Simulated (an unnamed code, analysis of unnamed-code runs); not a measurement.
# Core levels around Zn_i in Ba2ZnF6 (I4/mmm)

Aim: core-level binding energies of the atoms next to Zn_i in Ba2ZnF6 (I4/mmm), against far atoms. Model: a cell of 54 host atoms with 1 Zn put in, relaxed beforehand.

Program: the unnamed code. Level of theory: plane-wave PAW DFT, PBEsol; single point of a charged defect supercell with a full core hole on one atom; PAW set soft_1. Results are calculated unless marked as measured.

### Step 1. Starting point

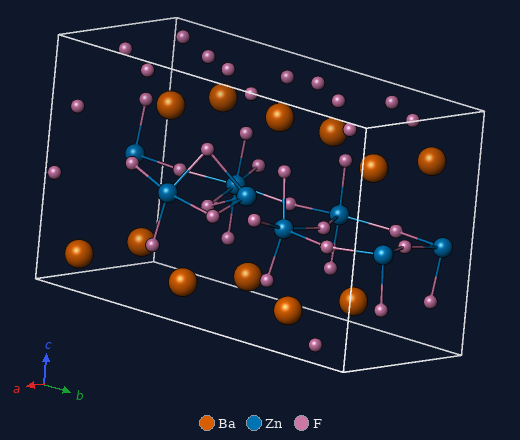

Start, viewed slightly off an axis; barium orange, zinc blue, fluorine pink. Some periodic images of atoms are drawn too.

The cell holds 55 atoms: 12 Ba, 7 Zn and 36 F. Its edges and angles: a = 8.216 Å, b = 12.323 Å, c = 8.441 Å, α = 104.1°, β = 104.1°, γ = 90.0°. It derives from Ba2ZnF6 (space group I4/mmm). Nearest the centre at fractional (0.011, 0.674, 0.043): Zn55 at 0.78 Å, F18 at 2.04 Å, F51 at 2.33 Å, F13 at 2.53 Å, F27 at 2.67 Å, F24 at 2.74 Å, Ba20 at 2.75 Å, F22 at 2.76 Å. The cell carries charge +1.

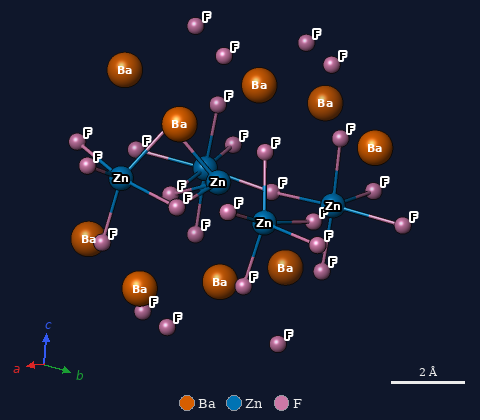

The atoms within 5 Å of the centre.

The cell's shortest repeat is 8.2 Å. The defect is built on the structure that the defect-free cell relaxes to from random displacements, which lies below the symmetric one at these k-points.

### Step 2. A core hole on one atom

The cell is charged (+1), so each hole is a run of its own, at one more unit of charge.

File core.qp1_M1.Zn_a/input.yaml:

```yaml
crystal:
  lattice:
    - [0.0, -8.21559587, 0.0]
    - [12.32339381, 0.0, 0.0]
    - [-2.05389897, 2.05389897, 7.92570126]
  atoms:
    - { symbol: Ba, position: [0.42193225233, 0.27116002228, 0.67629367994] }
    - { symbol: Ba, position: [0.0719442434, 0.04711472678, 0.30035007796] }
    - { symbol: Zn_a, position: [0.25141358917, 0.1694866166, 0.00404002554] }
    - { symbol: F, position: [0.32833204018, 0.18814028378, 0.24288965736] }
    - { symbol: F, position: [0.18177696629, 0.1534411397, 0.76646836506] }
    - { symbol: F, position: [0.28251203547, 0.00096920378, -0.02571492157] }
    - { symbol: F, position: [0.11893027898, 0.24528552505, 0.48418486423] }
    - { symbol: F, position: [0.3728791028, 0.07138962998, 0.48847521251] }
    - { symbol: F, position: [0.00342156011, 0.14407020504, 0.01066657409] }
    - { symbol: Ba, position: [0.42301611183, 0.60778217397, 0.68926983139] }
    - { symbol: Ba, position: [0.06274627165, 0.38441782107, 0.30394878454] }
    - { symbol: Zn, position: [0.27600960234, 0.47964591082, -0.00410289275] }
    - { symbol: F, position: [0.24071870698, 0.57905480681, 0.20973051225] }
    - { symbol: F, position: [0.22385179372, 0.42766436926, 0.75859741625] }
    - { symbol: F, position: [0.2344119481, 0.34316967927, 0.06204253241] }
    - { symbol: F, position: [0.11583356471, 0.57451539904, 0.52685180206] }
    - { symbol: F, position: [0.3668352406, 0.41249879776, 0.47887601791] }
    - { symbol: F, position: [-0.00675575385, 0.50597549754, -0.06834280588] }
    - { symbol: Ba, position: [0.43844862602, 0.95384609209, 0.70715991948] }
    - { symbol: Ba, position: [0.07494451268, 0.73677241421, 0.38928847811] }
    - { symbol: Zn, position: [0.24388314247, 0.84480397635, -0.01403314777] }
    - { symbol: F, position: [0.26373867764, 0.8372182051, 0.21875366887] }
    - { symbol: F, position: [0.17962390949, 0.78336173548, 0.74703296135] }
    - { symbol: F, position: [0.31530527617, 0.64368953709, -0.03499737787] }
    - { symbol: F, position: [0.13050889999, 0.93756092455, 0.53805740855] }
    - { symbol: F, position: [0.38573482954, 0.7537966035, 0.51450266618] }
    - { symbol: F, position: [-0.00790106361, 0.87785357586, -0.01499095331] }
    - { symbol: Ba, position: [0.92672020853, 0.28253375071, 0.69440313403] }
    - { symbol: Ba, position: [0.58156764217, 0.04818725925, 0.29470546514] }
    - { symbol: Zn, position: [0.75160114198, 0.17126368455, 0.00048612172] }
    - { symbol: F, position: [0.80291248278, 0.2089872411, 0.24233945081] }
    - { symbol: F, position: [0.69385068878, 0.12737820362, 0.75698745903] }
    - { symbol: F, position: [0.7118123619, 0.0042747821, 0.00092423951] }
    - { symbol: F, position: [0.63050505002, 0.2437870454, 0.49925217617] }
    - { symbol: F, position: [0.87359892551, 0.08349299856, 0.49631289336] }
    - { symbol: F, position: [0.49905026526, 0.19777089042, -0.01312969538] }
    - { symbol: Ba, position: [0.87464435352, 0.61023627781, 0.67424308081] }
    - { symbol: Ba, position: [0.56949358172, 0.36555931612, 0.29306070412] }
    - { symbol: Zn, position: [0.7546591572, 0.50064426271, 0.00047459405] }
    - { symbol: F, position: [0.85314244008, 0.55393568124, 0.23914266017] }
    - { symbol: F, position: [0.65936765414, 0.45663268171, 0.7577534387] }
    - { symbol: F, position: [0.80341109941, 0.3372783417, 0.00305326666] }
    - { symbol: F, position: [0.5980972943, 0.5730480001, 0.45893845935] }
    - { symbol: F, position: [0.86169641179, 0.41462037254, 0.50010893601] }
    - { symbol: F, position: [0.52422630599, 0.48172614879, 0.05552632874] }
    - { symbol: Ba, position: [0.91190965945, 0.96397588452, 0.71131815372] }
    - { symbol: Ba, position: [0.56198217189, 0.72112427827, 0.28812059103] }
    - { symbol: Zn, position: [0.74999461488, 0.83472856688, 0.00499133603] }
    - { symbol: F, position: [0.8305128774, 0.86732908465, 0.24555459695] }
    - { symbol: F, position: [0.67184951615, 0.79343591695, 0.76488937427] }
    - { symbol: F, position: [0.71781067747, 0.66249173917, -0.01825325779] }
    - { symbol: F, position: [0.61763914482, 0.91821163745, 0.48947021998] }
    - { symbol: F, position: [0.84111640826, 0.7610122683, 0.52309237006] }
    - { symbol: F, position: [0.50062956279, 0.84353186981, 0.03871965314] }
    - { symbol: Zn, position: [0.10453718346, 0.66651915451, 0.04180549796] }
total_charge: 2
basis:
  ecutwfc: 420
  xc_grid: 2
hamiltonian:
  xc: pbesol
  pseudopotentials:
    kind: paw
    core_hole: { Zn_a: "2p" }
    paw: { folder: soft_1 }
    xc_functional: pbe
kpoints:
  mp_grid: { grid: [1, 1, 1] }
magnetization:
  spin_polarized: true
  initial_magnetization: 1
  spin_locking: { lock_magnetization: hard }
scf:
  occupations: { method: fermi_dirac, width: 0.01 }
  max_iter: 80
output: {}
```

The run is started by

```bash
$ dft run input.yaml --threads 4 --pin off --max-ram 7536MiB --backend cpu --events-out ev --progress --plain --runs-dir out
```

Numbers of over 12 decimals in the logs are rounded to 6 here.

Log:

```text
[... repeated set-up lines and file paths are left out, and long positions are rounded to six places ...]
Engine: dft, aarch64-unknown-linux-gnu
Pseudopotentials: kind: paw
Pseudopotential: Ba, paw, valence charge 10, recommended cutoff 420 eV (normal), soft_1/Ba.paw
Pseudopotential: Zn_a, paw, valence charge 13, recommended cutoff 420 eV (normal), soft_1/Zn.paw, 2p core hole on 1 atom (core spin parallel to the valence's): core energy change +1341.911691 eV an atom, in the total energy; scattering error 0.022 eV; [...]
Pseudopotential: F, paw, valence charge 7, recommended cutoff 420 eV (normal), soft_1/F.paw
Pseudopotential: Zn, paw, valence charge 12, recommended cutoff 420 eV (normal), soft_1/Zn.paw
Several datasets of one element share the cell: Zn_a, Zn
Functional definition: PBEsol
  exchange = pbesol_x
  correlation = pbesol_c
Crystal: 55 atoms, lattice volume = 802.430 Å³
Basis set: ecut = 420 eV, 15695 PW (Γ), exchange–correlation on 120×180×120 points (8 copies of the dense FFT grid, shifted against one another)
Bands: 283, of which v1, the nominal top of the filled ones, is band 228 counted from 1 (227 counted from 0)
Symmetry: 1 space group operations
Space group: P1 (ITA 1), of the structure as read, at distance tolerance 9.3e-5 Å
Magnetic group: BNS 1.1 (UNI 1), of the structure as read, at distance tolerance 9.3e-5 Å
k-points: 1
Non-local potential: Ba, projectors of the file, l = 0: 3, l = 1: 2, l = 2: 2, l = 3: 2
Non-local potential: Zn_a, projectors of the file, l = 0: 2, l = 1: 2, l = 2: 3, l = 3: 1
Non-local potential: F, projectors of the file, l = 0: 2, l = 1: 2, l = 2: 1
Non-local potential: Zn, projectors of the file, l = 0: 2, l = 1: 2, l = 2: 3, l = 3: 1
PAW form: soft (Blöchl's): semilocal exchange-correlation on the pseudo side does not see the compensation charge
PAW frozen core: Ba, regenerated for the run's functional, and the local potential with it (the file was generated under x = pbe(κ = 0.804, μ = 0.219515), c = pbe(β = 0.066725))
PAW frozen core: Zn_a, regenerated for the run's functional, and the local potential with it (the file was generated under x = pbe(κ = 0.804, μ = 0.219515), c = pbe(β = 0.066725))
PAW frozen core: F, regenerated for the run's functional, and the local potential with it (the file was generated under x = pbe(κ = 0.804, μ = 0.219515), c = pbe(β = 0.066725))
PAW frozen core: Zn, regenerated for the run's functional, and the local potential with it (the file was generated under x = pbe(κ = 0.804, μ = 0.219515), c = pbe(β = 0.066725))
PAW one-centre angular grid: Ba, 194 points (default); XC on 64 Gauss nodes
PAW one-centre angular grid: Zn_a, 590 points (default); XC on its mesh's 2673 points in the sphere
PAW one-centre angular grid: F, 110 points (default); XC on 64 Gauss nodes
PAW one-centre angular grid: Zn, 590 points (default); XC on 64 Gauss nodes
Initial density: superposition of atomic densities (chi_scale 0.1, normalization cell, long waves kept (reshape's long-wave potential 0.33 eV rms))
Starting moments: Σ|m| = 1 μB on 55 of 55 sites
Initial wavefunctions: pseudopotential atomic-orbital guess
Functional: x = pbesol(κ = 0.804, μ = 0.123457), c = pbesol(β = 0.046)
SCF iter   1: F=—  HF=-121268.692034 eV  |F-HF|=—  |Δ(HF+E_count)|=         —  Δρ=8.93e-2 (↑8.86e-2 ↓8.93e-2)  dr2=2.15e2  dr2_m=1.24e-1  M=1.000 μB ∫|m|=1.075 μB  β_m=0.30  ethr=3.10e-3  ⟨swp⟩=8.0  Hψ=3026  notcnv=0  defer=90
preconditioner: auto → Resta (q_TF=auto, 2.482 Å⁻¹)  ε∞=4.8  [insulator: Δε(μ)=0.674 eV  Ē_g=14.043 eV  σ=0.010 eV  W_gap=1.00  n_scr=202 (ndim 8)  ℏωp=27.2 eV  f_vac=0.000  D(μ)=0.00/eV (n_scr^D=0)  ε∞_Penn≈4.8]
spin=Collinear: Resta preconditioning applied to the charge; magnetization (m = ρ↑ − ρ↓) channel mixes plain (no charge-response kernel on spin).
SCF iter   2: F=—  HF=-121219.005296 eV  |F-HF|=—  |Δ(HF+E_count)|=    4.97e1  Δρ=3.04e-2 (↑3.04e-2 ↓3.03e-2)  dr2=3.85e1  dr2_m=5.89e-2  M=1.000 μB ∫|m|=1.074 μB  β_m=0.37  ethr=3.10e-3  ⟨swp⟩=5.0  Hψ=1125  notcnv=0  defer=98
SCF iter   3: F=—  HF=-121208.891231 eV  |F-HF|=—  |Δ(HF+E_count)|=    1.01e1  Δρ=1.31e-2 (↑1.29e-2 ↓1.31e-2)  dr2=9.89e0  dr2_m=1.77e-2  M=1.000 μB ∫|m|=1.067 μB  β_m=0.65  ethr=3.10e-3  ⟨swp⟩=3.0  Hψ=1037  notcnv=0  defer=98
SCF iter   4: F=—  HF=-121205.262369 eV  |F-HF|=—  |Δ(HF+E_count)|=    3.63e0  Δρ=4.43e-3 (↑4.16e-3 ↓4.43e-3)  dr2=6.49e-1  dr2_m=1.78e-3  M=1.000 μB ∫|m|=1.068 μB  β_m=0.74  ethr=2.17e-3  ⟨swp⟩=5.0  Hψ=1129  notcnv=0  defer=102
SCF iter   5: F=—  HF=-121205.211321 eV  |F-HF|=—  |Δ(HF+E_count)|=   5.10e-2  Δρ=3.88e-3 (↑3.88e-3 ↓3.87e-3)  dr2=3.27e-1  dr2_m=2.09e-4  M=1.000 μB ∫|m|=1.068 μB  β_m=0.69  ethr=1.43e-4  ⟨swp⟩=4.5  Hψ=1096  notcnv=0  defer=102
SCF iter   6: F=—  HF=-121205.128023 eV  |F-HF|=—  |Δ(HF+E_count)|=   8.33e-2  Δρ=7.94e-4 (↑7.92e-4 ↓7.94e-4)  dr2=1.99e-2  dr2_m=1.32e-5  M=1.000 μB ∫|m|=1.067 μB  β_m=0.79  ethr=7.18e-5  ⟨swp⟩=4.5  Hψ=907  notcnv=0  defer=102
SCF iter   7: F=—  HF=-121205.132418 eV  |F-HF|=—  |Δ(HF+E_count)|=   4.40e-3  Δρ=5.26e-4 (↑5.22e-4 ↓5.26e-4)  dr2=5.28e-3  dr2_m=4.32e-6  M=1.000 μB ∫|m|=1.067 μB  β_m=0.74  ethr=4.38e-6  ⟨swp⟩=4.5  Hψ=1104  notcnv=0  defer=102
SCF iter   8: F=—  HF=-121205.132056 eV  |F-HF|=—  |Δ(HF+E_count)|=   3.62e-4  Δρ=2.00e-4 (↑2.00e-4 ↓1.95e-4)  dr2=8.69e-4  dr2_m=1.16e-6  M=1.000 μB ∫|m|=1.066 μB  β_m=0.75  ethr=1.16e-6  ⟨swp⟩=3.5  Hψ=911  notcnv=0  defer=102
SCF iter   9: F=—  HF=-121205.131994 eV  |F-HF|=—  |Δ(HF+E_count)|=   6.21e-5  Δρ=5.25e-5 (↑5.05e-5 ↓5.25e-5)  dr2=7.14e-5  dr2_m=6.91e-8  M=1.000 μB ∫|m|=1.066 μB  β_m=0.81  ethr=1.91e-7  ⟨swp⟩=2.0  Hψ=759  notcnv=0  defer=102
SCF iter  10: F=—  HF=-121205.132882 eV  |F-HF|=—  |Δ(HF+E_count)|=   8.88e-4  Δρ=3.84e-5 (↑3.72e-5 ↓3.84e-5)  dr2=3.06e-5  dr2_m=3.23e-8  M=1.000 μB ∫|m|=1.066 μB  β_m=0.72  ethr=1.57e-8  ⟨swp⟩=2.5  Hψ=939  notcnv=0  defer=102
SCF iter  11: F=—  HF=-121205.132879 eV  |F-HF|=—  |Δ(HF+E_count)|=   2.55e-6  Δρ=8.71e-6 (↑8.64e-6 ↓8.71e-6)  dr2=2.58e-6  dr2_m=9.08e-9  M=1.000 μB ∫|m|=1.066 μB  β_m=0.86  ethr=6.73e-9  ⟨swp⟩=2.0  Hψ=883  notcnv=0  defer=102
SCF iter  12: F=—  HF=-121205.132880 eV  |F-HF|=—  |Δ(HF+E_count)|=   1.36e-6  Δρ=5.97e-6 (↑5.97e-6 ↓5.92e-6)  dr2=7.06e-7  dr2_m=3.11e-10  M=1.000 μB ∫|m|=1.066 μB  β_m=0.71  ethr=5.68e-10  ⟨swp⟩=2.0  Hψ=823  notcnv=0  defer=102
SCF iter  13: F=—  HF=-121205.132880 eV  |F-HF|=—  |Δ(HF+E_count)|=   1.87e-7  Δρ=3.18e-6 (↑3.16e-6 ↓3.18e-6)  dr2=2.19e-7  dr2_m=2.88e-10  M=1.000 μB ∫|m|=1.066 μB  β_m=0.65  ethr=1.55e-10  ⟨swp⟩=2.0  Hψ=883  notcnv=0  defer=102
SCF iter  14: F=-121205.132880 eV  HF=-121205.132880 eV  |F-HF|=2.04e-8  |Δ(HF+E_count)|=  6.84e-10  Δρ=1.45e-6 (↑1.38e-6 ↓1.45e-6)  dr2=5.32e-8  dr2_m=3.92e-11  M=1.000 μB ∫|m|=1.066 μB  ethr=2.20e-11  ⟨swp⟩=3.0  Hψ=1288  notcnv=0
SCF 1 converged in 14 iterations: F = -121205.132880 eV  dr2 = 5.32e-8
  greatest PAW one-centre occupation: 0.998 electrons in one spin orbital (limit 2), on the Zn atom at site 2 (counted from 0), in its partial waves of l = 2
SCF converged after 14 iterations
Stability checked in part: among states of this total moment the steps that led to this state did not find it unstable. No probe was made; neither looks for a lower state of another moment (fixed_total_moment; see scf.lower_state_search)
Magnetization: 1.0000 μB (228.0000 up, 227.0000 down)
Absolute magnetization: 1.1071 μB (∫|ρ↑−ρ↓|, with the PAW one-centre terms)
Spin contamination: 0.0025 ħ² per cell (⟨S²⟩ above its minimum at these occupations)
Per-site moments (μB) at R_I (Å): [(9.466275928434987e-5, 1.034072), (0.00045812, 1.042359), (0.014594, 0.786643), [... 52 left out ...]
Free energy (F): -121205.132880 eV
Harris-Foulkes:  -121205.132880 eV  (|F-HF|=2.04e-8)
Internal energy: -121205.132880 eV  (E = F + TS)
E sigma→0 (E₀):  -121205.132880 eV
Fermi energy:    8.692505 (↑ 8.889946, ↓ 7.544558) eV
--- Per-component energies (eV) ---
  E_band       = -879.025880
  E_kinetic    = 10027.321626
  E_local      = -39900.148272  (includes V_loc(G=0)·N_el)
  E_nonlocal   = 10050.241020
  E_hartree    = 15205.095749
  E_xc         = -5631.158052
  E_vxc        = -5423.293800  (∫ρ·V_xc dr)
  E_paw        = -81384.666364  (= ΣΔE_a)
  E_vpaw       = -6043.369067  (= ΣTr[D̂ρ^β])
  E_aug_tail   = 0.023209  (compensation charges beyond the density's cutoff)
  E_ewald      = -30921.882808
  E_core_change = 1350.041012  (= ΣΔE_core)
  E_smearing   = -0.000000  (= −TS)
  E_closure    = -0.000000  (closes the sum)
  E_deformation_potential = 33.369390  (in the stress; not in F)
  Σ components = -121205.132880   (vs F -121205.132880, Δ=0.00e0)
```

Elapsed: 17 s, on 4 threads of Arm Neoverse V2, shared host; peak memory 1.5 GiB; 64 s of CPU time.

### Step 3. The other atoms

The same input with the label on another atom. Differences of total energies between atoms of one element are shifts of the binding energy; the hole's own image term cancels, but its interaction with the images of the charged defect depends on where it sits, and is left in.

| atom | shell | distance (Å) | shift from the farthest atom (eV) | time |
| --- | --- | --- | --- | --- |
| F18 | 1s | 2.04 | +0.27 | 16 s |
| F51 | 1s | 2.33 | -0.14 | 16 s |
| F13 | 1s | 2.53 | +0.30 | 16 s |
| F27 | 1s | 2.67 | -0.20 | 16 s |
| F36 | 1s | 7.07 | +0.00 | 17 s |
| Zn55 | 2p | 0.78 | +1.11 | 20 s |
| Zn3 | 2p | 6.48 | +0.00 | 17 s |

### Step 4. What came out

| Item | Value |
| --- | --- |
| shift of Zn 2p on Zn55, 0.8 Å from the centre | +1.11 eV |
| shift of F 1s on F13, 2.5 Å from the centre | +0.30 eV |
| shift of F 1s on F18, 2.0 Å from the centre | +0.27 eV |
| shift of F 1s on F27, 2.7 Å from the centre | -0.20 eV |

The largest shift is +1.11 eV, on Zn55: a higher binding energy, as for an atom that has lost valence charge or screens less. Total-energy differences hold the final-state screening. The far atom is only some ångströms off, so it stands for the bulk roughly; holes see their images. Limits: sampling at the zone centre alone can move energies of charged and open-shell states by tenths of an eV or more in cells of this size; the images are only 8.2 Å apart; PBEsol makes the gap too small and tends to spread out bound carriers; spin–orbit coupling, which can matter with heavy atoms, is left out.

[Logs are printed without paths, hosts, clocks, repeated set-up lines and the standing remarks that a program may print on its own settings, such as how far it seeks lower states.]

[Hosts, paths, dates, database ids (printed as entryN), source tags and the programs' standing remarks are cut or masked in the printed files.]

[For some hosts the program warned that the k-mesh of the response run may be too coarse for force constants and the static dielectric constant; such warnings are not shown here.]
